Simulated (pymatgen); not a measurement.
# X-ray and neutron powder patterns of Ba₂CoB₆O₁₂

Ba₂CoB₆O₁₂ (space group R3̄, No. 148), with a = 7.072 Å and c = 16.738 Å. Both patterns were computed from this one structure by kinematic theory, for Cu Kα radiation (1.5418 Å) and neutrons of 2.52 Å (nuclear scattering alone). The axis d doesn’t depend on the wavelength, so lines of the same planes stand at the same place.

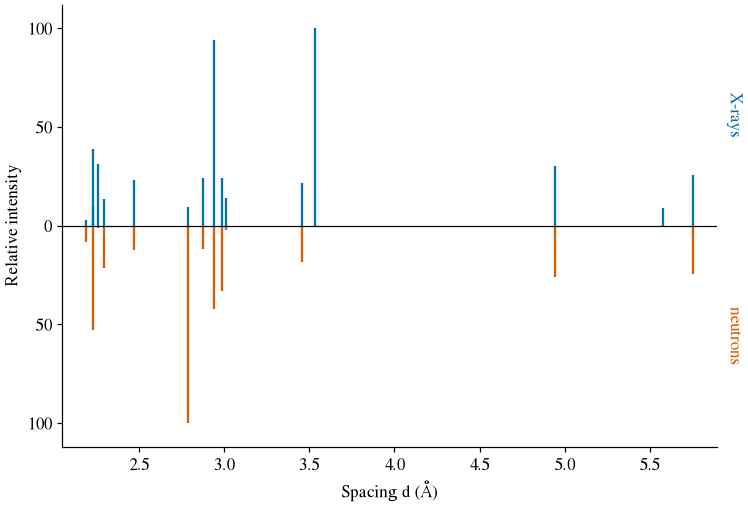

In the range that both cover, (110) (d = 3.536 Å) is the strongest line with X-rays and (006) (d = 2.790 Å) with neutrons. (006) goes from 10 % with X-rays to 100 % with neutrons. (015) goes from 94 % with X-rays to 42 % with neutrons. X-rays scatter from electrons, so Ba with 56 of them outweighs B with 5, and the atoms' scattering falls off towards small d. Neutrons scatter from nuclei, without such a fall-off, and with scattering lengths that have nothing to do with the number of electrons: 5.1 fm for Ba, 2.5 fm for Co, 5.8 fm for O and 5.3 fm for B. The X-ray pattern was computed with B factors of 0.4 to 0.6 Å², the neutron pattern with B factors of 0.4 to 0.8 Å². Both patterns are scaled to their strongest line in the range shown; lines under about 0.5 % are missing.

Wall times of the underlying runs (pymatgen, Ba2CoB6O12), all on 1 thread of Arm Neoverse N1, shared host:

| run | wall time |
| --- | --- |
| X-ray powder pattern | 2.6 s |
| neutron powder pattern | 2.7 s |
